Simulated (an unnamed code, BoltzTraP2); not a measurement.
## Band extrema and thermoelectric coefficients of BaTe

Aim: where do the bands of BaTe have their extrema, how heavy are electrons and holes, and what Seebeck coefficient follows?

Main program and level: unnamed code; DFT PBE, scalar-relativistic, plane waves, PAW.

The database entry behind the starting cell differs from later determinations by our own check (about 2.5 % short), so it need not match the best structure at ambient conditions.

## (1) Set-up

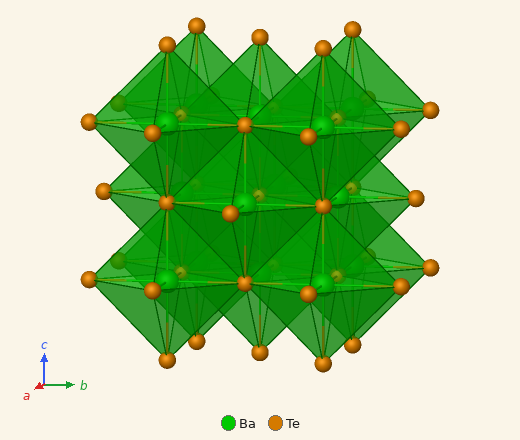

The cell as given, slightly off an axis (barium green, tellurium orange). This picture shows the conventional cell, with its axes. Some periodic images of atoms are drawn too.

## (2) A first look on a coarse mesh

A cheap first run: it tells metal from semiconductor and sets the mesh and the occupations of what follows.

The input, input.yaml:

```yaml
crystal:
  lattice:
    - [0.0, 3.41, 3.41]
    - [3.41, 0.0, 3.41]
    - [3.41, 3.41, 0.0]
  atoms:
    - { symbol: Ba, position: [0.0, 0.0, 0.0] }
    - { symbol: Te, position: [0.5, 0.5, 0.5] }
kpoints:
  mp_grid: { grid: [4, 4, 4] }
hamiltonian:
  xc: pbe
scf:
  occupations: { method: gaussian, width: 0.1 }
output:
  forces: true
  stress: true
  eigenvalues: true
```

The run is started by

```
dft run input.yaml --threads 2 --pin off --max-ram 5120MiB --backend cpu --events-out ev --progress --plain --runs-dir out
```

Numbers of over 12 decimals in the logs are rounded to 6 here.

Log:

```text
Engine: dft, aarch64-unknown-linux-gnu
Pseudopotentials: kind: paw
Pseudopotential: Ba, paw, valence charge 10, recommended cutoff 420 eV (normal), Ba.paw
Pseudopotential: Te, paw, valence charge 16, recommended cutoff 420 eV (normal), Te.paw
Functional definition: PBE
  parameter kappa = 0.804
  parameter beta = 0.066725
  exchange = pbe_x(kappa = kappa, mu = beta*pi^2/3)
  correlation = pbe_c(beta = beta)
Crystal: 2 atoms, lattice volume = 79.304 Å³
Basis set: ecut = 420 eV, 1471 PW (Γ), exchange–correlation on 72×72×72 points (8 copies of the dense FFT grid, shifted against one another)
Bands: 17, of which v1, the nominal top of the filled ones, is band 13 counted from 1 (12 counted from 0)
Symmetry: 48 space group operations
Space group: Fm-3m (ITA 225), of the structure as read, at distance tolerance 4.3e-5 Å
k-points: 8 of 64
Non-local potential: Ba, projectors of the file, l = 0: 3, l = 1: 2, l = 2: 2, l = 3: 2
Non-local potential: Te, projectors of the file, l = 0: 2, l = 1: 2, l = 2: 2, l = 3: 2
PAW form: soft (Blöchl's): semilocal exchange-correlation on the pseudo side does not see the compensation charge
PAW one-centre angular grid: Ba, 194 points (default); XC on 64 Gauss nodes
PAW one-centre angular grid: Te, 590 points (default); XC on 64 Gauss nodes
Initial density: superposition of atomic densities (neutral atoms: chi_scale 0, normalization atom), corrected by the library's trained network
Initial wavefunctions: pseudopotential atomic-orbital guess
Functional: x = pbe(κ = 0.804, μ = 0.219515), c = pbe(β = 0.066725)
SCF iter   1: F=—  HF=-12933.032370 eV  |F-HF|=—  |Δ(HF+E_count)|=         —  Δρ=5.06e-4  dr2=4.17e-4  ethr=1.77e-3  ⟨swp⟩=8.8  Hψ=843  notcnv=0
preconditioner: auto → none  [insulator: Δε(μ)=1.403 eV  Ē_g=11.347 eV  σ=0.100 eV  W_gap=1.00  n_scr=14 (ndim 8)  ℏωp=15.6 eV  f_vac=0.005  D(μ)=0.00/eV (n_scr^D=0)  ε∞_Penn≈2.9]
SCF iter   2: F=—  HF=-12933.031283 eV  |F-HF|=—  |Δ(HF+E_count)|=   1.09e-3  Δρ=2.15e-4  dr2=5.57e-5  ethr=1.60e-6  ⟨swp⟩=2.6  Hψ=333  notcnv=0
SCF iter   3: F=—  HF=-12933.031317 eV  |F-HF|=—  |Δ(HF+E_count)|=   3.33e-5  Δρ=8.98e-5  dr2=1.45e-5  ethr=2.14e-7  ⟨swp⟩=2.4  Hψ=215  notcnv=0
SCF iter   4: F=—  HF=-12933.031312 eV  |F-HF|=—  |Δ(HF+E_count)|=   4.27e-6  Δρ=2.23e-5  dr2=2.05e-7  ethr=5.58e-8  ⟨swp⟩=2.2  Hψ=229  notcnv=0
iter 5 did not close the SCF: its close was put off for the readings that it lacked (scf_convergence_deferred on its scf_iter line)
SCF iter   5: F=-12933.031313 eV  HF=-12933.031313 eV  |F-HF|=1.09e-7  |Δ(HF+E_count)|=   7.08e-7  Δρ=7.32e-6  dr2=1.91e-8  ethr=7.87e-10  ⟨swp⟩=2.0  Hψ=223  notcnv=0
SCF iter   6: F=-12933.031313 eV  HF=-12933.031313 eV  |F-HF|=2.62e-9  |Δ(HF+E_count)|=   1.16e-7  Δρ=1.59e-6  dr2=2.54e-9  ethr=7.35e-11  ⟨swp⟩=4.4  Hψ=647  notcnv=0
SCF 1 converged in 6 iterations: F = -12933.031313 eV  dr2 = 2.54e-9
  greatest PAW one-centre occupation: 0.998 electrons in one spin orbital (limit 2), on the Te atom at site 1 (counted from 0), in its partial waves of l = 2
SCF converged after 6 iterations
Free energy (F): -12933.031313 eV
Harris-Foulkes:  -12933.031313 eV  (|F-HF|=2.62e-9)
Internal energy: -12933.031313 eV  (E = F + TS)
E sigma→0 (E₀):  -12933.031313 eV
Fermi energy:    7.950826 eV
--- Per-component energies (eV) ---
  E_band       = -311.534928
  E_kinetic    = 351.826221
  E_local      = -1764.251445  (includes V_loc(G=0)·N_el)
  E_nonlocal   = -252.600242
  E_hartree    = 1006.337414
  E_xc         = -294.216835
  E_vxc        = -242.238364  (∫ρ·V_xc dr)
  E_paw        = -9888.878141  (= ΣΔE_a)
  E_vpaw       = -416.947699  (= ΣTr[D̂ρ^β])
  E_aug_tail   = -0.000206  (compensation charges beyond the density's cutoff)
  E_ewald      = -2091.248078
  E_smearing   = -0.000000  (= −TS)
  E_closure    = 0.000000  (closes the sum)
  Σ components = -12933.031313   (vs F -12933.031313, Δ=0.00e0)
--- Forces (eV/Å), atoms counted from 1 ---
  atom   1  Ba    -0.00000000     0.00000000     0.00000000
  atom   2  Te     0.00000000     0.00000000     0.00000000
  max |Σ_I F_I| component: 1.75e-29 eV/Å
--- Stress (GPa, compression-positive) ---
        3.890898       0.000000      -0.000000
       -0.000000       3.890898      -0.000000
        0.000000       0.000000       3.890898
  P = ⅓ Tr σ = 3.8909 GPa (38.909 kbar)
--- Band table (eV; the first three rows and the last of 8) ---
  k-point 0: bands = [... 9 lower, -2.4155, 7.2401, 7.2401, 7.2401, 10.1963, 10.1963, 10.1963, 10.5513]
  k-point 1: bands = [... 9 lower, -1.8951, 5.8014, 6.5110, 6.5110, 10.3912, 10.9505, 10.9505, 12.5272]
  k-point 2: bands = [... 9 lower, -1.4311, 4.8599, 6.0184, 6.0184, 11.4694, 12.2709, 12.3821, 12.3821]
  k-point 7: bands = [... 9 lower, -1.8930, 5.8734, 6.3250, 6.3250, 10.7810, 10.7810, 12.3702, 12.7479]
```

The job ended after 0.64 s (2 threads of Arm Neoverse V2, shared host; peak memory 0.32 GiB; 1.1 s of CPU time).

The column dr2 measures how far the density is from self-consistency, as an energy; F and HF (Harris–Foulkes) agree once it is small.

A gap read on the k-mesh alone can miss the band edges.

This step gave:

- free energy: -12933.0313 eV
- pressure: 3.891 GPa
- energy per atom: -6466.5157 eV
- volume per atom: 39.65 Å³
- VBM k: 0, 0, 0
- CBM k: 0, -0.5, -0.5
- gap on the ground-state mesh: 1.421 eV
- direct gap on the ground-state mesh: 1.763 eV

The cell starts compressed (3.9 GPa), and the mesh shows a gap of 1.42 eV.

## (3) Relaxing the structure

Band edges move by tens of meV for each per cent of volume, so cell and ions are relaxed before anything is read from the bands.

input.yaml, the sections that differ from step 2:

```yaml
kpoints:
  mp_grid: { grid: [8, 8, 8] }
scf:
  occupations: { method: gaussian, width: 0.02 }
relax:
  adjacent_minimum: "off"
  f_tol: 0.005
  max_steps: 80
  cell: { stress_tol: 0.05 }
# crystal, hamiltonian, output: as in step 2
```

Log:

```text
[...]
Crystal: 2 atoms, lattice volume = 79.304 Å³
Basis set: ecut = 420 eV, 1471 PW (Γ), exchange–correlation on 72×72×72 points (8 copies of the dense FFT grid, shifted against one another)
Bands: 17, of which v1, the nominal top of the filled ones, is band 13 counted from 1 (12 counted from 0)
Symmetry: 48 space group operations
[...]
k-points: 29 of 512
[...]
SCF iter   1: F=—  HF=-12933.043516 eV  |F-HF|=—  |Δ(HF+E_count)|=         —  Δρ=7.37e-4  dr2=1.07e-3  ethr=1.77e-3  ⟨swp⟩=9.9  Hψ=3293  notcnv=0
[...]
SCF iter   6: F=-12933.042504 eV  HF=-12933.042504 eV  |F-HF|=7.31e-10  |Δ(HF+E_count)|=   8.90e-9  Δρ=1.49e-6  dr2=3.64e-9  ethr=3.85e-10  ⟨swp⟩=6.3  Hψ=2575  notcnv=0
SCF 1 converged in 6 iterations: F = -12933.042504 eV  dr2 = 3.64e-9
[...]
relax step   1: F+E_penalty+E_count = -12933.04250415 eV  Δ(F+E_penalty+E_count) = +0.000e0 eV  max|allowed force component| = 1.703e-29 eV/Å  Δτ_max = 0.0000 Å  P = +3.808 GPa  Ω = 79.304 Å³  (6 SCF iters, dr2 threshold 1.00e-7 eV, accepted)
Crystal: 2 atoms, lattice volume = 89.217 Å³
Basis set: ecut = 420 eV, 1807 PW (Γ), exchange–correlation on 72×72×72 points (8 copies of the dense FFT grid, shifted against one another)
[...]
iter 1 solved again at ethr=1.35e-4 eV; its pass at ethr=3.10e-3 eV (dr2=3.50e-2 eV) is discarded
[...]
SCF iter   6: F=-12933.136371 eV  HF=-12933.136371 eV  |F-HF|=7.32e-9  |Δ(HF+E_count)|=   6.04e-7  Δρ=4.01e-6  dr2=1.88e-8  ethr=7.69e-10  ⟨swp⟩=7.6  Hψ=2951  notcnv=0
SCF 2 converged in 6 iterations: F = -12933.136371 eV  dr2 = 1.88e-8
[...]
relax step   2: F+E_penalty+E_count = -12933.13637080 eV  Δ(F+E_penalty+E_count) = -9.387e-2 eV  max|allowed force component| = 1.269e-29 eV/Å  Δτ_max = 0.0000 Å  P = -0.337 GPa  Ω = 89.217 Å³  energy of the carried Pulay correction = -5.816e-4 eV  (6 SCF iters, dr2 threshold 2.00e-7 eV, accepted)
Crystal: 2 atoms, lattice volume = 88.320 Å³
Basis set: ecut = 420 eV, 1759 PW (Γ), exchange–correlation on 72×72×72 points (8 copies of the dense FFT grid, shifted against one another)
[...]
SCF iter   4: F=-12933.137528 eV  HF=-12933.137528 eV  |F-HF|=7.42e-9  |Δ(HF+E_count)|=   2.61e-6  Δρ=6.19e-6  dr2=5.29e-8  ethr=7.69e-10  ⟨swp⟩=5.8  Hψ=3082  notcnv=0
SCF 3 converged in 4 iterations: F = -12933.137528 eV  dr2 = 5.29e-8
relax step   3: F+E_penalty+E_count = -12933.13752796 eV  Δ(F+E_penalty+E_count) = -1.157e-3 eV  max|allowed force component| = 8.957e-30 eV/Å  Δτ_max = 0.0000 Å  P = -0.056 GPa  Ω = 88.320 Å³  energy of the carried Pulay correction = -5.318e-4 eV  (4 SCF iters, dr2 threshold 2.00e-7 eV, accepted)
[...]
relax step   4: F+E_penalty+E_count = -12933.13756864 eV  Δ(F+E_penalty+E_count) = -4.069e-5 eV  max|allowed force component| = 6.229e-30 eV/Å  Δτ_max = 0.0000 Å  P = +0.001 GPa  Ω = 88.143 Å³  energy of the carried Pulay correction = -5.219e-4 eV  (4 SCF iters, dr2 threshold 7.90e-9 eV, accepted)
[...]
SCF iter   6: F=-12933.138054 eV  HF=-12933.138054 eV  |F-HF|=7.46e-11  |Δ(HF+E_count)|=   1.47e-8  Δρ=7.67e-8  dr2=5.51e-12  ethr=1.00e-12  ⟨swp⟩=7.0  Hψ=2543  notcnv=0
SCF 5 converged in 6 iterations: F = -12933.138054 eV  dr2 = 5.51e-12
relax step   5: F+E_penalty+E_count = -12933.13805434 eV  Δ(F+E_penalty+E_count) = -4.857e-4 eV  max|allowed force component| = 1.320e-29 eV/Å  Δτ_max = 0.0000 Å  P = -0.000 GPa  Ω = 88.143 Å³  stress off target by 2.31e-4 GPa  SCF on the basis re-selected at this cell (its energy is not comparable with the rows above)  (6 SCF iters)
basis re-selected at this cell: Δ(F+E_penalty+E_count) = -4.857e-4 eV, ΔP = -0.001 GPa vs the last step (what re-selecting the basis moved, of the pressure what is left beyond the Pulay correction that the steps carried, after the strain that the cell walked since its last selection, with what the two solves' SCF thresholds leave and, on support functions, any second-order correction that the steps lacked; it is no m [...]
SCF converged after 6 iterations
Free energy (F): -12933.138054 eV
[...]
Internal energy: -12933.138054 eV  (E = F + TS)
E sigma→0 (E₀):  -12933.138054 eV
Fermi energy:    6.937259 eV
[...]
--- Stress (GPa, compression-positive) ---
       -0.000231      -0.000000      -0.000000
       -0.000000      -0.000231      -0.000000
       -0.000000      -0.000000      -0.000231
  P = ⅓ Tr σ = -0.0002 GPa (-0.002 kbar)
--- Band table (eV; the first three rows and the last of 29) ---
  k-point 0: bands = [... 9 lower, -3.3220, 6.1097, 6.1097, 6.1097, 8.9810, 9.1308, 9.1308, 9.1308]
  k-point 1: bands = [... 9 lower, -3.2204, 5.6312, 5.9042, 5.9042, 9.1115, 9.3128, 9.3128, 9.6450]
  k-point 2: bands = [... 9 lower, -2.9845, 4.8317, 5.5131, 5.5131, 9.2597, 9.8012, 9.8012, 10.8581]
  k-point 28: bands = [... 9 lower, -2.9473, 4.9296, 5.2365, 5.2365, 9.6328, 9.6328, 10.9179, 11.1968]
--- Relaxed structure (4 steps of the walk, 4 accepted, 1 SCFs on fresh bases) ---
  F+E_penalty+E_count = -12933.13805434 eV   max|allowed force component| = 1.320e-29 eV/Å   (the final SCF, on the basis selected at the relaxed cell)
  cell:  # Å, volume = 88.1427 Å³
    - [0, 3.532256, 3.532256]
    - [3.532256, 0, 3.532256]
    - [3.532256, 3.532256, 0]
  atoms:
    - { symbol: Ba, position: [0, 0, 0] }
    - { symbol: Te, position: [0.5, 0.5, 0.5] }
```

The job ended after 7.8 s (2 threads; peak memory 0.39 GiB).

The steps of the relaxation:

| step | energy less that of the first step (eV) | largest force component (eV/Å) | pressure (GPa) | volume (Å³) |
| --- | --- | --- | --- | --- |
| 1 | 0.0000 | 0.0000 | 3.81 | 79.30 |
| 2 | -0.0939 | 0.0000 | -0.34 | 89.22 |
| 3 | -0.0950 | 0.0000 | -0.06 | 88.32 |
| 4 | -0.0951 | 0.0000 | 0.00 | 88.14 |
| 5* | -0.0956 | 0.0000 | 0.00 | 88.14 |

Relaxation steps marked * repeat the geometry before them on a plane-wave basis chosen anew for their cell, so energy and pressure can jump there.

The run keeps the 48 symmetry operations that it works with, so distortions that break them were not tested.

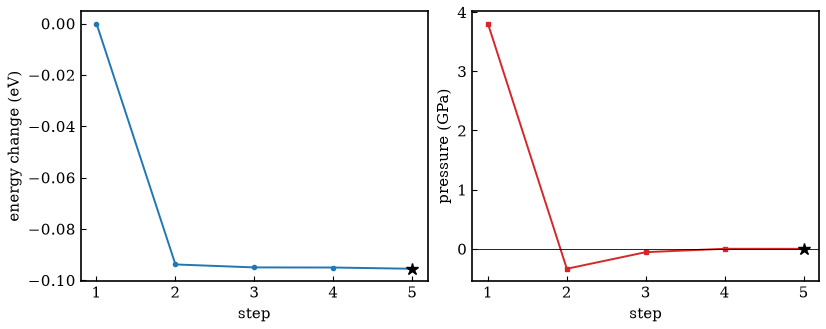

Energy and pressure along the relaxation. Stars mark steps on a basis chosen anew.

| conventional cell, symmetrised | before | after | change |
| --- | --- | --- | --- |
| a (Å) | 6.820 | 7.065 | +3.6 % |
| b (Å) | 6.820 | 7.065 | +3.6 % |
| c (Å) | 6.820 | 7.065 | +3.6 % |
| volume (Å³/atom) | 39.65 | 44.07 | +11.1 % |

Final coordinates:

```cif
data_structure
_symmetry_space_group_name_H-M 'P 1'
_symmetry_Int_Tables_number 1
_cell_length_a 4.9954
_cell_length_b 4.9954
_cell_length_c 4.9954
_cell_angle_alpha 60.000
_cell_angle_beta 60.000
_cell_angle_gamma 60.000
_cell_volume 88.14
loop_
_atom_site_label
_atom_site_type_symbol
_atom_site_fract_x
_atom_site_fract_y
_atom_site_fract_z
_atom_site_occupancy
Ba1 Ba 0.00000 0.00000 0.00000 1
Te2 Te 0.50000 0.50000 0.50000 1
```

This step gave:

- free energy: -12933.1381 eV
- pressure: -2.31e-4 GPa
- energy per atom: -6466.5690 eV
- volume per atom: 44.07 Å³
- gap on the ground-state mesh: 1.655 eV
- direct gap on the ground-state mesh: 2.009 eV

The relaxation ends with a pressure of 0.00 GPa.

## (4) Relaxation

This relaxation starts from the cell in which the run before ended, with a plane-wave basis chosen for that cell.

input.yaml: that of step 3 with these lines changed.

```diff
@@ -2,5 +2,5 @@
   lattice:
-    - [0.0, 3.41, 3.41]
-    - [3.41, 0.0, 3.41]
-    - [3.41, 3.41, 0.0]
+    - [0.0, 3.5322558747, 3.5322558747]
+    - [3.5322558747, 0.0, 3.5322558747]
+    - [3.5322558747, 3.5322558747, 0.0]
   atoms:
```

Log:

```text
[...]
Crystal: 2 atoms, lattice volume = 88.143 Å³
Basis set: ecut = 420 eV, 1759 PW (Γ), exchange–correlation on 72×72×72 points (8 copies of the dense FFT grid, shifted against one another)
Bands: 17, of which v1, the nominal top of the filled ones, is band 13 counted from 1 (12 counted from 0)
Symmetry: 48 space group operations
[...]
k-points: 29 of 512
[...]
k-point 28: bands = [... 9 lower, -2.9473, 4.9296, 5.2365, 5.2365, 9.6328, 9.6328, 10.9179, 11.1968]
--- Relaxed structure (1 steps of the walk, 1 accepted, 1 SCFs on fresh bases) ---
[...]
cell:  # Å, volume = 88.1427 Å³
    - [0.0, 3.5322558747, 3.5322558747]
    - [3.5322558747, 0.0, 3.5322558747]
    - [3.5322558747, 3.5322558747, 0.0]
  atoms:
    - { symbol: Ba, position: [0.0, 0.0, 0.0] }
    - { symbol: Te, position: [0.500000, 0.500000, 0.500000] }
[key lines of the parts left out:]
SCF converged after 4 iterations
Free energy (F): -12933.138054 eV
Fermi energy:    6.937256 eV
P = ⅓ Tr σ = -0.0002 GPa (-0.002 kbar)
```

The job ended after 3.4 s (2 threads; peak memory 0.39 GiB; 6.5 s of CPU time).

Little changed from the start: no atom moved by 0.005 Å and no cell edge by 0.1 %.

This step gave:

```yaml
pressure: -2.26e-4 GPa
```

## (5) Tighter thresholds

The runs that follow take small differences, which need a base closer to rest than an ordinary relaxation gives.

input.yaml, the sections that differ from step 4:

```yaml
scf:
  occupations: { method: fixed }
relax:
  adjacent_minimum: "off"
  f_tol: 0.001
  max_steps: 60
  cell: { stress_tol: 0.01 }
# crystal, kpoints, hamiltonian, output: as in step 4
```

Log:

```text
[...]
Crystal: 2 atoms, lattice volume = 88.143 Å³
Basis set: ecut = 420 eV, 1759 PW (Γ), exchange–correlation on 72×72×72 points (8 copies of the dense FFT grid, shifted against one another)
Bands: 17, of which v1, the nominal top of the filled ones, is band 13 counted from 1 (12 counted from 0)
Symmetry: 48 space group operations
[...]
k-points: 29 of 512
[...]
k-point 28: bands = [... 9 lower, -2.9473, 4.9296, 5.2365, 5.2365, 9.6328, 9.6328, 10.9179, 11.1968]
--- Relaxed structure (1 steps of the walk, 1 accepted, 1 SCFs on fresh bases) ---
[...]
cell:  # Å, volume = 88.1427 Å³
    - [0.0, 3.5322558747, 3.5322558747]
    - [3.5322558747, 0.0, 3.5322558747]
    - [3.5322558747, 3.5322558747, 0.0]
  atoms:
    - { symbol: Ba, position: [0.0, 0.0, 0.0] }
    - { symbol: Te, position: [0.500000, 0.500000, 0.500000] }
[key lines of the parts left out:]
SCF converged after 7 iterations
Free energy (F): -12933.138054 eV
Fermi energy:    6.109701 eV
P = ⅓ Tr σ = -0.0002 GPa (-0.002 kbar)
```

Wall time 3.6 s (2 threads); peak memory 0.38 GiB; 6.9 s of CPU time.

Little changed from the start: no atom moved by 0.005 Å and no cell edge by 0.1 %.

This step gave:

| Item | Value |
| --- | --- |
| pressure | -2.28e-4 GPa |

## (6) Bands over the whole zone

A mesh of 16×16×16 points at fixed density shows where the extrema lie and feeds the interpolation.

input.yaml, the sections that differ from step 5:

```yaml
kpoints:
  mp_grid: { grid: [8, 8, 8] }
  band_path:
    path:
      - [[0.0, 0.0, 0.0], [0.5, 0.0, 0.5], [0.625, 0.25, 0.625]]
      - [[0.375, 0.375, 0.75], [0.0, 0.0, 0.0], [0.5, 0.5, 0.5], [0.5, 0.25, 0.75], [0.5, 0.0, 0.5]]
    npoints: 8
scf:
  occupations: { method: gaussian, width: 0.01 }
  n_extra_bands: 8
output:
  eigenvalues: true
  boltztrap: { nscf_kmesh: [16, 16, 16] }
checkpoint:
  read: start.run
  write: ck
  compress: false
  write_wavefunctions: false
  write_every: 100000
# crystal, hamiltonian: as in step 5
# relax: removed
```

Log:

```text
Warning: checkpoint.read: basis.xc_grid differs: saved 2, current 1 (points along each axis for each point of the dense box; where the key is left out runs that use forces, runs that use the stress, dielectric runs by a finite field, finite-displacement phonons, runs of phonons.displacement_patterns under a GGA or a meta-GGA, phonons by method: dfpt, dielectric runs by the response, runs on support functions, runs on [...]
[...]
Crystal: 2 atoms, lattice volume = 88.143 Å³
Basis set: ecut = 420 eV, 1759 PW (Γ)
Bands: 21, of which v1, the nominal top of the filled ones, is band 13 counted from 1 (12 counted from 0)
Symmetry: 48 space group operations
[...]
k-points: 29 of 512
[...]
SCF iter   3: F=-12933.138065 eV  HF=-12933.138065 eV  |F-HF|=2.42e-10  |Δ(HF+E_count)|=  3.80e-10  Δρ=5.42e-7  dr2=2.15e-10  ethr=3.02e-12  ⟨swp⟩=1.0  Hψ=1709  notcnv=0
SCF 1 converged in 3 iterations: F = -12933.138065 eV  dr2 = 2.15e-10
[...]
NSCF: frozen V_eff on 50 k-points
[...]
SCF converged after 3 iterations
Free energy (F): -12933.138065 eV
[...]
Internal energy: -12933.138065 eV  (E = F + TS)
E sigma→0 (E₀):  -12933.138065 eV
Fermi energy:    6.937263 eV
[...]
--- Band table (eV; the first three rows and the last of 29) ---
  k-point 0: bands = [... 9 lower, -3.3220, 6.1097, 6.1097, 6.1097, 8.9810, 9.1308, 9.1308, 9.1308, ... 4 higher]
  k-point 1: bands = [... 9 lower, -3.2204, 5.6312, 5.9042, 5.9042, 9.1115, 9.3128, 9.3128, 9.6450, ... 4 higher]
  k-point 2: bands = [... 9 lower, -2.9845, 4.8317, 5.5131, 5.5131, 9.2597, 9.8012, 9.8012, 10.8581, ... 4 higher]
  k-point 28: bands = [... 9 lower, -2.9473, 4.9296, 5.2365, 5.2365, 9.6328, 9.6328, 10.9179, 11.1968, ... 4 higher]
```

The job ended after 7.5 s (2 threads; peak memory 0.39 GiB; 15 s of CPU time).

Electronic bands along the path, in eV, zero at the Fermi level of the run; v1 is the highest filled band, c1 the lowest empty one:

```csv
point,v3,v2,v1,c1,c2,c3,c4
Γ,-0.83,-0.83,-0.83,2.04,2.19,2.19,2.19
X,-1.89,-1.18,-1.18,0.83,3.64,3.77,4.72
U,-2.00,-1.81,-1.53,1.81,4.11,4.31,4.32
jump to K,-2.00,-1.81,-1.53,1.81,4.11,4.31,4.32
Γ,-0.83,-0.83,-0.83,2.04,2.19,2.19,2.19
L,-2.92,-1.84,-1.84,3.29,3.94,4.08,4.08
W,-2.01,-1.70,-1.70,2.70,2.70,3.98,4.26
X,-1.89,-1.18,-1.18,0.83,3.64,3.77,4.72
```

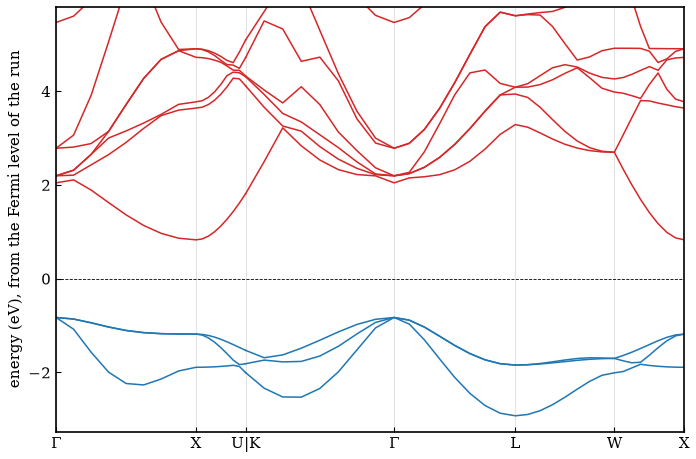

Electronic bands along the path; lines of filled and empty bands in two colours.

The path shows an indirect gap of 1.66 eV (valence top at Γ, conduction bottom at X). The least direct gap is 2.01 eV.

(Continued in part 2 of 3.)

[Launcher and loader lines and one remark on files are left out of these logs.]

[Logs are printed without paths, hosts, clocks, repeated set-up lines and the standing remarks that a program may print on its own settings, such as how far it seeks lower states.]

[Hosts, paths, dates, database ids (printed as entryN), source tags and the programs' standing remarks are cut or masked in the printed files.]
